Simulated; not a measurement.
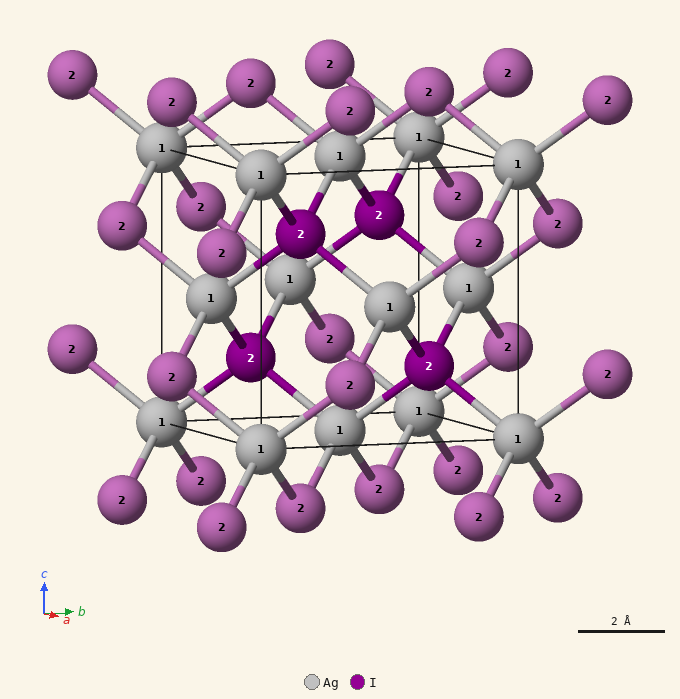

Fig. 1: The structure as given in the input (ball-and-stick view of the cell 4 times as large as that of the calculation, set on its symmetry axes, seen slightly off an axis; neighbours outside the cell are drawn fainter; atoms are numbered from 1 in the order of the input).

**AgI: elastic-constant calculation (part 1 of 2)**

- system: AgI (F-43m, 2 atoms in the cell)
- method: DFT, PBEsol, all-electron LAPW, scalar-relativistic; elastic constants from stresses of strained cells, no spin polarisation

The structure derives from an entry of the Crystallography Open Database. It belongs to a series of runs on one base structure; here: ions clamped. Figures and captions count atoms from 1; the log counts them from 0 in places.

**The input**
```yaml
crystal:
  lattice:
    - [0.0, 3.22503671477, 3.22503671477]
    - [3.22503671477, 0.0, 3.22503671477]
    - [3.22503671477, 3.22503671477, 0.0]
  atoms:
    - { symbol: Ag, position: [0.0, 0.0, 0.0] }
    - { symbol: I, position: [0.75, 0.75, 0.75] }
kpoints:
  mp_grid: { grid: [8, 8, 8] }
scf:
  occupations: { method: fixed }
hamiltonian:
  xc: pbesol
  pseudopotentials: { kind: all_electron, lapw: { basis_error: 0.0005 } }
elastic:
  mode: clamped_ion
  stencil: four_point
  amplitude: 0.005
```

Hardware: 1 thread of Intel Xeon (Sapphire Rapids), 64 GiB of memory available, shared host.

Run as:
```bash
dft run input.yaml --threads 1 --pin off --max-ram 2048MiB --backend cpu --events-out ev --progress --plain --runs-dir out
```

**Output**
```
LAPW: plane waves up to 8.782 Å⁻¹, error target 5.0e-4 eV per atom; small_component_spin mean_spin; Ag in spheres of 1.365 Å, 29 of its electrons in bands, Dirac shells []; I in spheres of 1.345 Å, 25 of its electrons in bands, Dirac shells [] (how accurate: hamiltonian.pseudopotentials.lapw.basis_error, Limitations)
Engine: dft, x86_64-unknown-linux-gnu
Pseudopotentials: kind: all_electron
Pseudopotential: Ag, LAPW, valence charge 29, lapw/all_electron/scalar/gaussian/Ag, Koelling and Harmon's equation, gaussian nucleus
Pseudopotential: I, LAPW, valence charge 25, lapw/all_electron/scalar/gaussian/I, Koelling and Harmon's equation, gaussian nucleus
Functional definition: PBEsol
  exchange = pbesol_x
  correlation = pbesol_c
davidson cushion auto → on  (no smearing: the cushion is to keep the highest requested band from converging to the state above it; pin scf.eigensolver.cushion to override)
Crystal: 2 atoms, lattice volume = 67.086 Å³
Basis set: ecut = 293.84065471588116 eV, 749 PW (Γ), exchange–correlation at level 2
Bands: 33, of which v1, the nominal top of the filled ones, is band 27 counted from 1 (26 counted from 0)
Symmetry: 24 space group operations
Space group: F-43m (ITA 216), of the structure as read, at distance tolerance 4.1e-5 Å
k-points: 29 of 512 (time reversal used)
Non-local potential: Ag, projectors of the file, none
Non-local potential: I, projectors of the file, none
Initial density: superposition of atomic densities (chi_scale 0.1, normalization cell, long waves kept (reshape's long-wave potential 0.00 eV rms))
Initial wavefunctions: plane waves of lowest kinetic energy (no species holds an atomic orbital)
Functional: x = pbesol(κ = 0.804, μ = 0.12345679012345678), c = pbesol(β = 0.046)
iter 1 solved again at ethr=2.33e-4 eV; its pass at ethr=1.00e-1 eV (dr2=1.26e-1 eV) is discarded
SCF iter   1: F=—  HF=-338149.788039 eV  |F-HF|=—  |Δ(HF+E_count)|=         —  Δρ=1.21e-2  dr2=1.27e-1  ethr=2.33e-4  ⟨swp⟩=3.1  Hψ=6079  notcnv=0
preconditioner: auto → none  [insulator: Δε(μ)=1.015 eV  Ē_g=10.720 eV  n_scr=14 (ndim 8)  ℏωp=19.2 eV  f_vac=0.300  ε∞_Penn≈4.2]
SCF iter   2: F=—  HF=-338149.723762 eV  |F-HF|=—  |Δ(HF+E_count)|=   6.43e-2  Δρ=4.83e-3  dr2=2.28e-2  ethr=2.33e-4  ⟨swp⟩=3.0  Hψ=3117  notcnv=0
SCF iter   3: F=—  HF=-338149.684717 eV  |F-HF|=—  |Δ(HF+E_count)|=   3.90e-2  Δρ=3.10e-3  dr2=5.08e-3  ethr=4.23e-5  ⟨swp⟩=3.0  Hψ=3027  notcnv=0
iter 4 solved again at ethr=1.83e-7 eV; its pass at ethr=9.41e-6 eV (dr2=9.91e-5 eV) is discarded
SCF iter   4: F=—  HF=-338149.683929 eV  |F-HF|=—  |Δ(HF+E_count)|=         —  Δρ=4.29e-4  dr2=9.87e-5  ethr=1.83e-7  ⟨swp⟩=2.1  Hψ=5166  notcnv=0
the basis was enlarged: its passes take 38.2 KiB over the memory plan, 1 of 1 planned eigensolver slots
SCF iter   5: F=—  HF=-338149.683972 eV  |F-HF|=—  |Δ(HF+E_count)|=   4.31e-5  Δρ=5.22e-5  dr2=1.40e-6  ethr=1.83e-7  ⟨swp⟩=3.2  Hψ=3117  notcnv=0
SCF iter   6: F=—  HF=-338149.683976 eV  |F-HF|=—  |Δ(HF+E_count)|=   3.83e-6  Δρ=4.93e-6  dr2=4.12e-8  ethr=2.60e-9  ⟨swp⟩=4.0  Hψ=3398  notcnv=0
SCF iter   7: F=—  HF=-338149.683976 eV  |F-HF|=—  |Δ(HF+E_count)|=   1.86e-8  Δρ=2.05e-6  dr2=3.92e-9  ethr=7.62e-11  ⟨swp⟩=3.3  Hψ=3233  notcnv=0
SCF iter   8: F=—  HF=-338149.683976 eV  |F-HF|=—  |Δ(HF+E_count)|=   5.36e-9  Δρ=4.81e-7  dr2=1.93e-10  ethr=9.05e-12 (applied; sched 7.25e-12)  ⟨swp⟩=4.0  Hψ=3344  notcnv=0
SCF iter   9: F=—  HF=-338149.683976 eV  |F-HF|=—  |Δ(HF+E_count)|=   1.11e-9  Δρ=7.15e-8  dr2=4.80e-12  ethr=8.29e-12 (applied; sched 1.00e-12)  ⟨swp⟩=3.2  Hψ=3085  notcnv=0
SCF iter  10: F=-338149.683976 eV  HF=-338149.683976 eV  |F-HF|=0.00e0  |Δ(HF+E_count)|=  4.07e-10  Δρ=7.53e-9  dr2=3.60e-14  ethr=7.67e-12 (applied; sched 1.00e-12)  ⟨swp⟩=2.0  Hψ=2900  notcnv=0
SCF 1 converged in 10 iterations: F = -338149.683976 eV  dr2 = 3.60e-14
Crystal: 2 atoms, lattice volume = 66.415 Å³
Basis set: ecut = 295.81606334397657 eV, 749 PW (Γ), exchange–correlation at level 2
Symmetry: 8 space group operations
k-points: 59 of 512 (time reversal used)
Initial density: handed on by an earlier stage of this run
Initial wavefunctions: plane waves of lowest kinetic energy (no species holds an atomic orbital; no wavefunctions were taken with the density)
iter 1 solved again at ethr=6.73e-8 eV; its pass at ethr=1.00e-1 eV (dr2=3.63e-5 eV) is discarded
SCF iter   1: F=—  HF=-338149.683102 eV  |F-HF|=—  |Δ(HF+E_count)|=         —  Δρ=1.24e-4  dr2=1.08e-5  ethr=6.73e-8  ⟨swp⟩=5.4  Hψ=15699  notcnv=0
preconditioner: auto → none  [insulator: Δε(μ)=1.182 eV  Ē_g=11.074 eV  n_scr=14 (ndim 8)  ℏωp=19.3 eV  f_vac=0.297  ε∞_Penn≈4.0]
SCF iter   2: F=—  HF=-338149.683099 eV  |F-HF|=—  |Δ(HF+E_count)|=   2.92e-6  Δρ=5.61e-5  dr2=3.25e-6  ethr=2.00e-8  ⟨swp⟩=3.0  Hψ=6276  notcnv=0
SCF iter   3: F=—  HF=-338149.683098 eV  |F-HF|=—  |Δ(HF+E_count)|=   7.58e-7  Δρ=3.27e-5  dr2=5.32e-7  ethr=6.02e-9  ⟨swp⟩=3.0  Hψ=6121  notcnv=0
SCF iter   4: F=—  HF=-338149.683098 eV  |F-HF|=—  |Δ(HF+E_count)|=   2.27e-7  Δρ=1.59e-5  dr2=1.55e-7  ethr=9.85e-10  ⟨swp⟩=3.0  Hψ=6312  notcnv=0
iter 5 solved again at ethr=1.56e-11 eV; its pass at ethr=2.87e-10 eV (dr2=8.44e-9 eV) is discarded
SCF iter   5: F=—  HF=-338149.683098 eV  |F-HF|=—  |Δ(HF+E_count)|=   7.32e-8  Δρ=4.03e-6  dr2=8.44e-9  ethr=1.56e-11  ⟨swp⟩=2.0  Hψ=10726  notcnv=0
SCF iter   6: F=—  HF=-338149.683098 eV  |F-HF|=—  |Δ(HF+E_count)|=   1.14e-8  Δρ=5.97e-7  dr2=1.93e-10  ethr=1.56e-11  ⟨swp⟩=3.5  Hψ=6597  notcnv=0
SCF iter   7: F=—  HF=-338149.683098 eV  |F-HF|=—  |Δ(HF+E_count)|=  3.49e-10  Δρ=5.34e-8  dr2=2.02e-12  ethr=8.13e-12 (applied; sched 1.00e-12)  ⟨swp⟩=3.0  Hψ=6208  notcnv=0
SCF iter   8: F=-338149.683098 eV  HF=-338149.683098 eV  |F-HF|=2.33e-10  |Δ(HF+E_count)|=  3.49e-10  Δρ=8.32e-9  dr2=5.40e-14  ethr=7.67e-12 (applied; sched 1.00e-12)  ⟨swp⟩=2.0  Hψ=5900  notcnv=0
SCF 2 converged in 8 iterations: F = -338149.683098 eV  dr2 = 5.40e-14
iter 1 solved again at ethr=4.62e-8 eV; its pass at ethr=1.00e-1 eV (dr2=2.50e-5 eV) is discarded
SCF iter   1: F=—  HF=-338149.683983 eV  |F-HF|=—  |Δ(HF+E_count)|=         —  Δρ=1.20e-4  dr2=9.60e-6  ethr=4.62e-8  ⟨swp⟩=5.6  Hψ=7822  notcnv=0
preconditioner: auto → none  [insulator: Δε(μ)=1.200 eV  Ē_g=11.031 eV  n_scr=14 (ndim 8)  ℏωp=19.2 eV  f_vac=0.300  ε∞_Penn≈4.0]
SCF iter   2: F=—  HF=-338149.683978 eV  |F-HF|=—  |Δ(HF+E_count)|=   5.57e-6  Δρ=5.60e-5  dr2=3.30e-6  ethr=1.78e-8  ⟨swp⟩=3.0  Hψ=3074  notcnv=0
SCF iter   3: F=—  HF=-338149.683976 eV  |F-HF|=—  |Δ(HF+E_count)|=   1.65e-6  Δρ=3.25e-5  dr2=5.92e-7  ethr=6.12e-9  ⟨swp⟩=2.8  Hψ=2929  notcnv=0
SCF iter   4: F=—  HF=-338149.683976 eV  |F-HF|=—  |Δ(HF+E_count)|=   1.90e-7  Δρ=1.55e-5  dr2=1.67e-7  ethr=1.10e-9  ⟨swp⟩=3.0  Hψ=3070  notcnv=0
iter 5 solved again at ethr=1.47e-11 eV; its pass at ethr=3.09e-10 eV (dr2=7.94e-9 eV) is discarded
SCF iter   5: F=—  HF=-338149.683976 eV  |F-HF|=—  |Δ(HF+E_count)|=   4.42e-8  Δρ=3.57e-6  dr2=7.93e-9  ethr=1.47e-11  ⟨swp⟩=2.0  Hψ=5191  notcnv=0
SCF iter   6: F=—  HF=-338149.683976 eV  |F-HF|=—  |Δ(HF+E_count)|=   1.05e-9  Δρ=5.13e-7  dr2=1.68e-10  ethr=1.47e-11  ⟨swp⟩=3.4  Hψ=3154  notcnv=0
SCF iter   7: F=—  HF=-338149.683976 eV  |F-HF|=—  |Δ(HF+E_count)|=  3.49e-10  Δρ=5.36e-8  dr2=2.33e-12  ethr=8.13e-12 (applied; sched 1.00e-12)  ⟨swp⟩=3.0  Hψ=3042  notcnv=0
SCF iter   8: F=-338149.683976 eV  HF=-338149.683976 eV  |F-HF|=2.33e-10  |Δ(HF+E_count)|=  1.75e-10  Δρ=6.09e-9  dr2=2.95e-14  ethr=7.67e-12 (applied; sched 1.00e-12)  ⟨swp⟩=2.0  Hψ=2900  notcnv=0
SCF 3 converged in 8 iterations: F = -338149.683976 eV  dr2 = 2.95e-14
iter 1 solved again at ethr=4.87e-8 eV; its pass at ethr=1.00e-1 eV (dr2=2.63e-5 eV) is discarded
SCF iter   1: F=—  HF=-338149.683979 eV  |F-HF|=—  |Δ(HF+E_count)|=         —  Δρ=1.22e-4  dr2=1.07e-5  ethr=4.87e-8  ⟨swp⟩=5.7  Hψ=15885  notcnv=0
preconditioner: auto → none  [insulator: Δε(μ)=1.199 eV  Ē_g=11.031 eV  n_scr=14 (ndim 8)  ℏωp=19.2 eV  f_vac=0.300  ε∞_Penn≈4.0]
SCF iter   2: F=—  HF=-338149.683976 eV  |F-HF|=—  |Δ(HF+E_count)|=   2.78e-6  Δρ=5.53e-5  dr2=3.19e-6  ethr=1.97e-8  ⟨swp⟩=3.0  Hψ=6276  notcnv=0
SCF iter   3: F=—  HF=-338149.683975 eV  |F-HF|=—  |Δ(HF+E_count)|=   7.60e-7  Δρ=3.22e-5  dr2=5.21e-7  ethr=5.91e-9  ⟨swp⟩=3.0  Hψ=6129  notcnv=0
SCF iter   4: F=—  HF=-338149.683976 eV  |F-HF|=—  |Δ(HF+E_count)|=   2.21e-7  Δρ=1.56e-5  dr2=1.51e-7  ethr=9.66e-10  ⟨swp⟩=3.0  Hψ=6319  notcnv=0
iter 5 solved again at ethr=1.52e-11 eV; its pass at ethr=2.80e-10 eV (dr2=8.21e-9 eV) is discarded
SCF iter   5: F=—  HF=-338149.683976 eV  |F-HF|=—  |Δ(HF+E_count)|=   7.53e-8  Δρ=3.94e-6  dr2=8.21e-9  ethr=1.52e-11  ⟨swp⟩=2.0  Hψ=10739  notcnv=0
SCF iter   6: F=—  HF=-338149.683976 eV  |F-HF|=—  |Δ(HF+E_count)|=   8.91e-9  Δρ=5.89e-7  dr2=1.92e-10  ethr=1.52e-11  ⟨swp⟩=3.5  Hψ=6603  notcnv=0
SCF iter   7: F=—  HF=-338149.683976 eV  |F-HF|=—  |Δ(HF+E_count)|=  4.66e-10  Δρ=5.92e-8  dr2=2.61e-12  ethr=8.29e-12 (applied; sched 1.00e-12)  ⟨swp⟩=3.1  Hψ=6215  notcnv=0
SCF iter   8: F=-338149.683976 eV  HF=-338149.683976 eV  |F-HF|=2.33e-10  |Δ(HF+E_count)|=  5.82e-11  Δρ=8.60e-9  dr2=6.06e-14  ethr=7.67e-12 (applied; sched 1.00e-12)  ⟨swp⟩=2.0  Hψ=5900  notcnv=0
SCF 4 converged in 8 iterations: F = -338149.683976 eV  dr2 = 6.06e-14
iter 1 solved again at ethr=3.78e-8 eV; its pass at ethr=1.00e-1 eV (dr2=2.04e-5 eV) is discarded
SCF iter   1: F=—  HF=-338149.683976 eV  |F-HF|=—  |Δ(HF+E_count)|=         —  Δρ=4.53e-8  dr2=9.34e-13  ethr=3.78e-8  ⟨swp⟩=5.6  Hψ=16241  notcnv=0
eigensolver tolerance schedule: the retry pair's looser diagonalisation over-reported the residual by 21842095.55 of it (diagonalisation noise at an unbounded share of the residual, at the tolerance the schedule requests for it); recorded, not acted on — ethr = c·dr2/N_el stays at c = 1.0e-1
preconditioner: auto → none  [insulator: Δε(μ)=1.197 eV  Ē_g=11.029 eV  n_scr=14 (ndim 8)  ℏωp=19.2 eV  f_vac=0.301  ε∞_Penn≈4.0]
SCF iter   2: F=—  HF=-338149.683976 eV  |F-HF|=—  |Δ(HF+E_count)|=   3.86e-8  Δρ=4.70e-8  dr2=3.09e-12  ethr=1.06e-11 (applied; sched 1.00e-12)  ⟨swp⟩=5.1  Hψ=8595  notcnv=0
SCF iter   3: F=—  HF=-338149.683976 eV  |F-HF|=—  |Δ(HF+E_count)|=  5.82e-11  Δρ=1.40e-8  dr2=1.57e-13  ethr=7.67e-12 (applied; sched 1.00e-12)  ⟨swp⟩=2.0  Hψ=5900  notcnv=0
SCF iter   4: F=—  HF=-338149.683976 eV  |F-HF|=—  |Δ(HF+E_count)|=  5.82e-11  Δρ=9.86e-9  dr2=4.39e-14  ethr=7.67e-12 (applied; sched 1.00e-12)  ⟨swp⟩=2.0  Hψ=5900  notcnv=0
SCF iter   5: F=—  HF=-338149.683976 eV  |F-HF|=—  |Δ(HF+E_count)|=    0.00e0  Δρ=7.82e-9  dr2=3.03e-14  ethr=7.67e-12 (applied; sched 1.00e-12)  ⟨swp⟩=2.0  Hψ=5900  notcnv=0
SCF iter   6: F=—  HF=-338149.683976 eV  |F-HF|=—  |Δ(HF+E_count)|=  2.33e-10  Δρ=5.63e-9  dr2=1.47e-14  ethr=7.67e-12 (applied; sched 1.00e-12)  ⟨swp⟩=2.0  Hψ=5900  notcnv=0
SCF iter   7: F=—  HF=-338149.683976 eV  |F-HF|=—  |Δ(HF+E_count)|=  3.49e-10  Δρ=3.57e-9  dr2=6.06e-15  ethr=7.67e-12 (applied; sched 1.00e-12)  ⟨swp⟩=2.0  Hψ=5900  notcnv=0
SCF iter   8: F=—  HF=-338149.683976 eV  |F-HF|=—  |Δ(HF+E_count)|=  1.16e-10  Δρ=1.72e-9  dr2=1.33e-15  ethr=7.67e-12 (applied; sched 1.00e-12)  ⟨swp⟩=2.0  Hψ=5900  notcnv=0
SCF iter   9: F=—  HF=-338149.683976 eV  |F-HF|=—  |Δ(HF+E_count)|=  2.33e-10  Δρ=1.06e-9  dr2=5.18e-16  ethr=7.67e-12 (applied; sched 1.00e-12)  ⟨swp⟩=2.0  Hψ=5900  notcnv=0
SCF iter  10: F=-338149.683976 eV  HF=-338149.683976 eV  |F-HF|=5.82e-11  |Δ(HF+E_count)|=  4.66e-10  Δρ=1.22e-10  dr2=9.87e-18  ethr=7.67e-12 (applied; sched 1.00e-12)  ⟨swp⟩=2.0  Hψ=5900  notcnv=0
SCF 5 converged in 10 iterations: F = -338149.683976 eV  dr2 = 9.87e-18
Crystal: 2 atoms, lattice volume = 66.751 Å³
Basis set: ecut = 294.8242229069741 eV, 749 PW (Γ), exchange–correlation at level 2
iter 1 solved again at ethr=4.78e-8 eV; its pass at ethr=1.00e-1 eV (dr2=2.58e-5 eV) is discarded
SCF iter   1: F=—  HF=-338149.683745 eV  |F-HF|=—  |Δ(HF+E_count)|=         —  Δρ=6.15e-5  dr2=2.72e-6  ethr=4.78e-8  ⟨swp⟩=5.6  Hψ=15956  notcnv=0
preconditioner: auto → none  [insulator: Δε(μ)=1.190 eV  Ē_g=11.051 eV  n_scr=14 (ndim 8)  ℏωp=19.3 eV  f_vac=0.298  ε∞_Penn≈4.0]
SCF iter   2: F=—  HF=-338149.683744 eV  |F-HF|=—  |Δ(HF+E_count)|=   6.91e-7  Δρ=2.79e-5  dr2=8.08e-7  ethr=5.04e-9  ⟨swp⟩=3.0  Hψ=6271  notcnv=0
SCF iter   3: F=—  HF=-338149.683744 eV  |F-HF|=—  |Δ(HF+E_count)|=   1.62e-7  Δρ=1.61e-5  dr2=1.31e-7  ethr=1.50e-9  ⟨swp⟩=3.0  Hψ=6128  notcnv=0
SCF iter   4: F=—  HF=-338149.683744 eV  |F-HF|=—  |Δ(HF+E_count)|=   5.68e-8  Δρ=7.87e-6  dr2=3.86e-8  ethr=2.42e-10  ⟨swp⟩=3.0  Hψ=6317  notcnv=0
iter 5 solved again at ethr=3.92e-12 eV; its pass at ethr=7.15e-11 eV (dr2=2.12e-9 eV) is discarded
SCF iter   5: F=—  HF=-338149.683744 eV  |F-HF|=—  |Δ(HF+E_count)|=   1.87e-8  Δρ=2.01e-6  dr2=2.12e-9  ethr=5.60e-12 (applied; sched 3.92e-12)  ⟨swp⟩=2.0  Hψ=10727  notcnv=0
SCF iter   6: F=—  HF=-338149.683744 eV  |F-HF|=—  |Δ(HF+E_count)|=   3.20e-9  Δρ=2.99e-7  dr2=4.91e-11  ethr=8.52e-12 (applied; sched 3.92e-12)  ⟨swp⟩=3.1  Hψ=6428  notcnv=0
SCF iter   7: F=—  HF=-338149.683744 eV  |F-HF|=—  |Δ(HF+E_count)|=  3.49e-10  Δρ=2.65e-8  dr2=4.89e-13  ethr=7.83e-12 (applied; sched 1.00e-12)  ⟨swp⟩=2.6  Hψ=5938  notcnv=0
SCF iter   8: F=-338149.683744 eV  HF=-338149.683744 eV  |F-HF|=1.75e-10  |Δ(HF+E_count)|=  1.16e-10  Δρ=4.27e-9  dr2=1.44e-14  ethr=7.67e-12 (applied; sched 1.00e-12)  ⟨swp⟩=2.0  Hψ=5900  notcnv=0
SCF 6 converged in 8 iterations: F = -338149.683744 eV  dr2 = 1.44e-14
iter 1 solved again at ethr=4.82e-8 eV; its pass at ethr=1.00e-1 eV (dr2=2.60e-5 eV) is discarded
```

Timing: the PBEsol elastic-constant run behind this (2 atoms in its input) took 12 min of wall time on one thread of Intel Xeon Platinum 8488C (Sapphire Rapids). The machine was shared with other jobs. The program was a development build.
